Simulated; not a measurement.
# ZnO (P6_3mc): Li_Zn, q = +1, part 2 of 2

How does the lattice of ZnO (P6_3mc) respond to Li_Zn at charge +1, and which states lie at the filling edge? The model is a cell of 72 host atoms with 1 Zn taken out and 1 Li put in.

Plane-wave PAW DFT, r2SCAN; relaxation and single points of a defect supercell at fixed charge in a uniform background.

So far: Starting point; Relaxation, r2SCAN.

### 3. Single point

Level of this step: plane-wave PAW DFT, r2SCAN; single point of a charged defect supercell on the structure relaxed with r2SCAN; PAW set soft_1.

Defect states can disperse in a cell of this size, so the energy is taken again at a 2×2×2 shifted mesh, on the relaxed structure. This run also reports how far each state near the gap is spread, and the spin density at the nuclei.

The sampling is now a 2×2×2 shifted mesh.

File qp1_M2.point/input.yaml:

```yaml
crystal:
  checkpoint: "../qp1_M2.relax.run"
  host: checkpoint
total_charge: 1
basis:
  ecutwfc: 500
  xc_grid: 2
hamiltonian:
  xc: r2scan
  pseudopotentials: { kind: paw, paw: { folder: soft_1 } }
kpoints:
  mp_grid: { grid: [2, 2, 2], shift: [0.5, 0.5, 0.5] }
magnetization:
  spin_polarized: true
  initial_magnetization: 2
  spin_locking: { lock_magnetization: hard }
scf:
  occupations: { method: fermi_dirac, width: 0.01 }
  max_iter: 100
output:
  forces: true
  eigenvalues: true
  charged_corrections:
    epsilon: [5.3, 5.3, 5.34]
    static_epsilon: [10.07, 10.07, 10.93]
    defect_position: [0.444444, 0.555556, 0.500209]
  eigenstates: { localisation: true }
  populations: true
  efg: {}
checkpoint:
  read: "../qp1_M2.relax.run"
  write: "../qp1_M2.point.run"
  compress: false
  write_wavefunctions: false
  write_every: 100000
```

Started as:

```bash
$ dft run input.yaml --threads 4 --pin off --max-ram 15073MiB --backend cpu --events-out ev --progress --plain --runs-dir out
```

Numbers of over 12 decimals in the logs are rounded to 6 here.

The program printed:

```text
[...]
crystal.checkpoint: the structure is that of <dir>, a `relax` run, at its step 5: its result, under r2scan at a charge of 1 e; 72 atoms read, 0 with a starting moment; crystal.structure_sha256 for this input is
[...]
Crystal: 72 atoms, lattice volume = 850.248 Å³
Basis set: ecut = 500 eV, 21561 PW (Γ), exchange–correlation on 144×144×160 points (8 copies of the dense FFT grid, shifted against one another)
Bands: 392, of which v1, the nominal top of the filled ones, is band 319 counted from 1 (318 counted from 0)
Symmetry: 1 space group operations
[...]
k-points: 4 of 8 (time reversal used)
[...]
Stability of the state it starts from, as read at its close in the collinear treatment: not read, because the mixer in use, unlike msr1, does not test its closes by its own steps (another_mixer); its run was given moments
Starting moments: Σ|m| = 2 μB on 72 of 72 sites; this step starts from the density that it was given
[...]
SCF iter  11: F=-137102.760657 eV  HF=-137102.760657 eV  |F-HF|=2.24e-9  |Δ(HF+E_count)|=   1.24e-7  Δρ=1.16e-6 (↑9.90e-7 ↓1.16e-6)  dr2=2.53e-8  dr2_τ=1.90e-10  dr2_m=3.51e-10  M=2.000 μB ∫|m|=2.424 μB  ethr=1.57e-11  ⟨swp⟩=3.4  Hψ=8310  notcnv=0
SCF 1 converged in 11 iterations: F = -137102.760657 eV  dr2 = 2.53e-8
[...]
this state was not tested for a lower state beside it, because the mixer in use, unlike msr1, does not test its closes by its own steps (another_mixer; see scf.mixing.algorithm and scf.lower_state_search)
SCF converged after 11 iterations
Magnetization: 2.0000 μB (320.0000 up, 318.0000 down)
Absolute magnetization: 2.4359 μB (∫|ρ↑−ρ↓|, with the PAW one-centre terms)
[...]
Per-site moments (μB) at R_I (Å): [(0.011850, 0.812410), (0.011484, 0.812079), (0.044727, 0.810872), [... 69 left out ...]
Free energy (F): -137102.760657 eV
[...]
Internal energy: -137102.757228 eV  (E = F + TS)
E sigma→0 (E₀):  -137102.758942 eV
Entropy (-TS):   -0.003429 eV (-0.048 meV/atom)
Fermi energy:    6.504069 (↑ 7.673403, ↓ 6.436838) eV
[...]
--- Forces (eV/Å), atoms counted from 1 ---
  atom   1  Zn     0.01096346    -0.01165364    -0.00193817
  atom   2  Zn    -0.00077622     0.00981888    -0.00061395
  [... 6 atoms left out ...]
  atom   9  Zn     0.02076544    -0.00019102    -0.00623452
  [... 1 atom left out ...]
  atom  11  O      0.00574587    -0.03222288     0.01940765
  [... 1 atom left out ...]
  atom  13  Zn     0.00740137     0.00634478     0.00236424
  [... 19 atoms left out ...]
  atom  33  Zn     0.00184366    -0.01226805    -0.00390262
  [... 1 atom left out ...]
  atom  35  O      0.00192580     0.00501185     0.02113373
  [... 2 atoms left out ...]
  atom  38  Li     0.01658541     0.00123112    -0.01088221
  [... 1 atom left out ...]
  atom  40  O     -0.00517107     0.01374077     0.01521268
  atom  41  Zn    -0.00555066    -0.02290971    -0.01182277
  [... 1 atom left out ...]
  atom  43  O      0.03864542     0.02047338     0.03049358
  [... 1 atom left out ...]
  atom  45  Zn    -0.02856291    -0.01536779    -0.00966313
  [... 27 atoms left out ...]
  max |Σ_I F_I| component: 1.68e-2 eV/Å
--- PAW observables at the nuclei: V_zz in 10²¹ V/m², potentials from the cell's mean, atoms counted from 1 ---
  [... 16 lines on atoms farther from the defect left out ...]
  atom   9  Zn V_zz =    -1.878589   η = 0.2461   by run symmetry: allowed
            electrostatic potential = -3945.475694 V   contact ρ = 169865.976944 e/Å³   contact ρ_s (e/Å³): all electrons -0.338970, valence -0.313801
  [... 2 lines on atoms farther from the defect left out ...]
  atom  11  O  V_zz =    -4.498472   η = 0.0598   by run symmetry: allowed
[...]
atom  13  Zn V_zz =    -2.309260   η = 0.4491   by run symmetry: allowed
[...]
atom  33  Zn V_zz =    -1.867751   η = 0.3566   by run symmetry: allowed
[...]
atom  35  O  V_zz =    -4.217481   η = 0.0017   by run symmetry: allowed
[...]
atom  38  Li V_zz =    +0.008705   η = 0.4034   by run symmetry: allowed
[...]
atom  40  O  V_zz =    -4.660038   η = 0.0298   by run symmetry: allowed
[...]
atom  41  Zn V_zz =    -1.889923   η = 0.2469   by run symmetry: allowed
[...]
atom  43  O  V_zz =    -4.475903   η = 0.0506   by run symmetry: allowed
[...]
atom  45  Zn V_zz =    -2.255136   η = 0.4383   by run symmetry: allowed
[...]
F Makov-Payne    = n/a  (the rows are of the electrons' constant alone; dft place-levels tells what screens the charge)
[...]
--- Band table (eV; the first three rows and the last of 8) ---
[...]
[... further k-points left out ...]
--- Löwdin populations: 72 sites ---
  site symbol       q [e]    m [muB]
     0     Zn     10.5084     0.0057
     1     Zn     10.5075     0.0055
  [... 6 atoms left out ...]
     8     Zn     10.5009     0.0094
  [... 1 atom left out ...]
    10      O      7.2610     0.0843
  [... 1 atom left out ...]
    12     Zn     10.4992     0.0100
  [... 19 atoms left out ...]
    32     Zn     10.5001     0.0099
  [... 1 atom left out ...]
    34      O      7.2581     0.0898
  [... 2 atoms left out ...]
    37     Li      2.3042    -0.0033
  [... 1 atom left out ...]
    39      O      7.2626     0.0806
    40     Zn     10.5008     0.0095
  [... 1 atom left out ...]
    42      O      7.2603     0.0851
  [... 1 atom left out ...]
    44     Zn     10.4993     0.0100
  [... 27 atoms left out ...]
  spilling = 0.009003 (of n_electrons = 638.000000)
```

It took 6.1 min on 4 threads of Arm Neoverse V2, shared host; peak memory 8.2 GiB; 24 min of CPU time.

Reading the cycles: dr2 is the Hartree energy of the density residual (eV), the measure of convergence; HF is the Harris–Foulkes estimate of the energy, which meets the free energy F at convergence.

Under r2SCAN at a 2×2×2 shifted mesh the largest force component on this structure is 0.04 eV/Å.

States next to the filling edge at the first k-point, on the run's own zero (eigenstates.tsv). The participation number counts the atoms that a state is spread over, of 72; bands count from 0.

| spin | band | energy (eV) | occupation | participation | largest share on | share |
| --- | --- | --- | --- | --- | --- | --- |
| down | 312 | 6.131 | 1.00 | 50.2 | O11 | 0.05 |
| down | 313 | 6.252 | 1.00 | 44.7 | O35 | 0.04 |
| down | 314 | 6.280 | 1.00 | 58.1 | O40 | 0.04 |
| down | 315 | 6.297 | 1.00 | 45.7 | O40 | 0.04 |
| down | 316 | 6.307 | 1.00 | 56.7 | O35 | 0.04 |
| down | 317 | 6.331 | 1.00 | 52.3 | O11 | 0.05 |
| down | 318 | 6.459 | 0.10 | 55.3 | O40 | 0.04 |
| down | 319 | 6.530 | 0.00 | 55.1 | O35 | 0.04 |
| down | 320 | 9.416 | 0.00 | 70.4 | O55 | 0.02 |
| down | 321 | 10.252 | 0.00 | 59.0 | O63 | 0.02 |
| down | 322 | 10.342 | 0.00 | 58.3 | Zn34 | 0.03 |
| up | 314 | 6.190 | 1.00 | 61.4 | O40 | 0.03 |
| up | 315 | 6.211 | 1.00 | 44.5 | O40 | 0.04 |
| up | 316 | 6.221 | 1.00 | 59.7 | O35 | 0.03 |
| up | 317 | 6.238 | 1.00 | 56.9 | O11 | 0.04 |
| up | 318 | 6.369 | 1.00 | 59.5 | O40 | 0.03 |
| up | 319 | 6.431 | 1.00 | 61.1 | O35 | 0.03 |
| up | 320 | 9.379 | 0.00 | 70.5 | O55 | 0.02 |
| up | 321 | 10.213 | 0.00 | 59.0 | O63 | 0.02 |
| up | 322 | 10.303 | 0.00 | 58.2 | Zn34 | 0.03 |
| up | 323 | 10.546 | 0.00 | 68.2 | O55 | 0.02 |
| up | 324 | 11.134 | 0.00 | 56.6 | O27 | 0.03 |

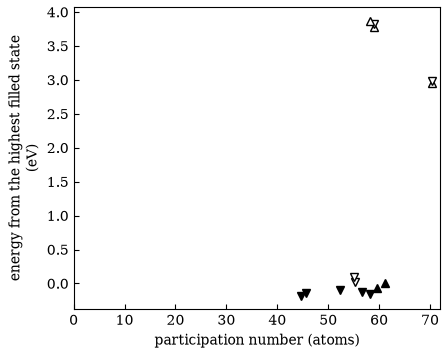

States next to the filling edge at the first k-point: energy against spread. Filled marks are occupied, open marks empty; triangles up and down are the spins.

Valence electrons by atom (Löwdin), nearest atoms first, with the excess over far atoms of the same element, which can also hold differences between inequivalent host sites (the log counts sites from 0):

```csv
atom,distance from the centre (Å),electrons,excess
Li38,0.01,2.304,-
O43,1.98,7.260,-0.031
O11,1.99,7.261,-0.030
O40,1.99,7.263,-0.029
O35,1.99,7.258,-0.033
Zn41,3.16,10.501,-0.006
Zn13,3.16,10.499,-0.008
Zn33,3.16,10.500,-0.007
```

The largest moments in the atoms' spheres: O35 0.08, O43 0.07, O11 0.07, O40 0.07, O36 0.06, O27 0.05 μB.

Isotropic hyperfine couplings from the contact spin densities (Fermi contact term with core polarisation, no dipolar part), the largest:

```
atom  isotope  distance from the centre (Å)  contact spin density (e/Å³)  A (MHz)
Zn30     67Zn                          3.21                       -0.378     -7.8
Zn62     67Zn                          3.21                       -0.377     -7.8
Zn46     67Zn                          3.20                       -0.374     -7.8
Zn14     67Zn                          3.20                       -0.373     -7.7
Zn37     67Zn                          3.17                       -0.359     -7.5
Zn33     67Zn                          3.16                       -0.356     -7.4
Zn70     67Zn                          3.20                       -0.355     -7.4
 Zn6     67Zn                          3.20                       -0.354     -7.3
Zn45     67Zn                          3.16                       -0.350     -7.3
Zn13     67Zn                          3.16                       -0.349     -7.2
```

From the caveats of place-levels on the r2SCAN run of this state at a 2×2×2 shifted mesh, each cut to its opening words:

- charge +1 (2 μB): it parts from the run at its places by a charge that spreads by about 3.8 Å along one vector (1.8 Å or more is wide), by its potential at epsilon [5.3, 5.3, [...]
- charge +1 (2 μB): its moments are held at its close (magnetization.spin_locking), by a field of 0.057 eV a Bohr magneton, and its energy and levels are of the state that this [...]
- charge +1 (2 μB): flagged: stability check not made

### 4. Results

```yaml
charge: +1
total_moment: 2.00 μB, locked in the input
energy_over_the_lowest_state_of_this_charge_uncorrected: 0.06 eV
energy_gained_in_the_first_finished_relaxation_of_this_state_as_set_up: 1.23 eV, from the randomly displaced start
largest_displacement_from_the_ideal_sites: 0.05 Å
neighbours_of_li38: O 1.98, O 1.98, O 1.98, O 1.99, Zn 3.15, Zn 3.16, Zn 3.16, Zn 3.17, Zn 3.17, Zn 3.17, Zn 3.20, Zn 3.20, Zn 3.20, Zn 3.20 Å
move_of_li38_off_its_site: 0.01 Å
states_at_the_filling_edge: filled in part
largest_moment_in_an_atom_s_sphere: 0.08 μB on O35; 2 others come within a tenth of that
```

**Reading.** At charge +1 the cell relaxes by 1.23 eV from its start (a figure that depends in part on that start) in its first finished relaxation; after the last one (r2SCAN) atoms stand up to 0.05 Å from the ideal sites. place-levels (r2SCAN) holds charge +1 at 0 μB (lowest) and 2 μB (0.07 eV over the lowest), and puts (+1/0) at 0.00 eV (with band filling) above the valence top, with a gap of 1.23 eV. Another run of this charge, with another spin or start, lies 0.06 eV lower under r2SCAN at a 2×2×2 shifted mesh, a margin that sampling or further relaxation can turn. The energy fell by 1.233 eV from the randomly displaced start; against the sites as typed, Zn13 ends farthest off, by 0.05 Å, once the mean shift is taken out. Under r2SCAN at a 2×2×2 shifted mesh, some levels at the filling edge are filled in part, under a smearing of 0.01 eV. Under r2SCAN the spin or a carrier reads as spread out; as far as it is, those hyperfine couplings shrink as the cell grows and aren't those of a centre alone. What this leaves open: r2SCAN makes the gap too small and tends to spread out bound carriers.

[Logs are printed without paths, hosts, clocks, repeated set-up lines and the standing remarks that a program may print on its own settings, such as how far it seeks lower states.]

[Hosts, paths, dates, database ids (printed as entryN), source tags and the programs' standing remarks are cut or masked in the printed files.]

[A defect's name tells the site on which it was built; relaxed atoms can leave that site.]

[For some hosts the program warned that the k-mesh of the response run may be too coarse for force constants and the static dielectric constant; such warnings are not shown here.]
